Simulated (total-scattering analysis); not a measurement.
# Heating fcc Ag: what happens to the pair distribution function

500 atoms of fcc Ag were heated step by step at zero pressure. The method: classical molecular dynamics, EAM universal-3 functions (Foiles, Baskes and Daw, Phys. Rev. B 33, 7983 (1986)). On the left stands the X-ray G(r) at four temperatures, each an average over 5.2 ps, on the right the mean square displacement along one direction.

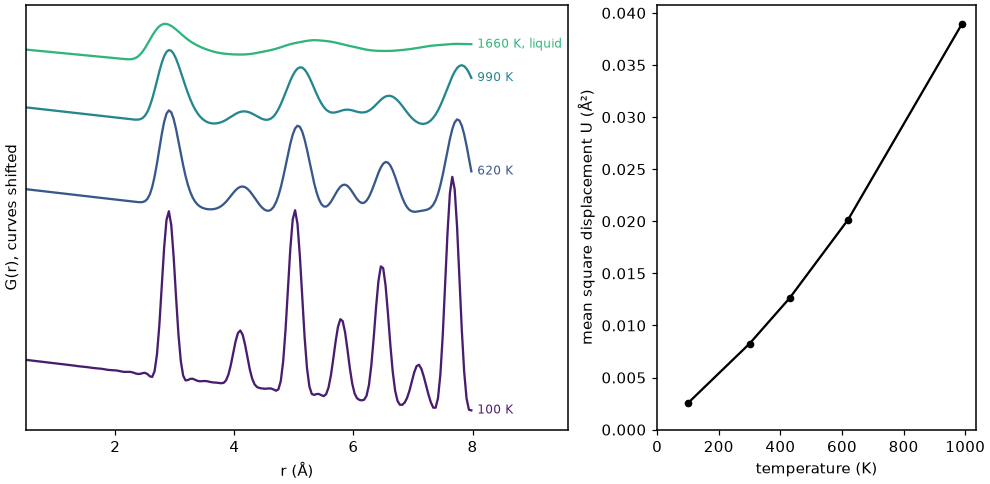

The peaks of G(r) are the distances between atoms; small ripples between them can come from the limited range of Q. Heating makes them wider and lower, since every atom swings further: U of Ag grows from 0.0083 Å² at 300 K to 0.039 Å² at 990 K. Over that range T rises 3.3-fold and U 4.7-fold, more than in proportion, since the vibrations aren't quite harmonic. The motion is classical, so U goes to zero with the temperature; real atoms keep their zero-point motion. The crystal still holds at 990 K, and the run at 1660 K is liquid. The melting point can't be read off from that: a small perfect crystal without a surface overheats, so it may even lie below 990 K.

Values given without a source come from calculations.

The run (LAMMPS, dynamics of 29001 steps in all, Ag, 500 atoms) took 13 s on 1 thread of Arm Neoverse V2, shared host.
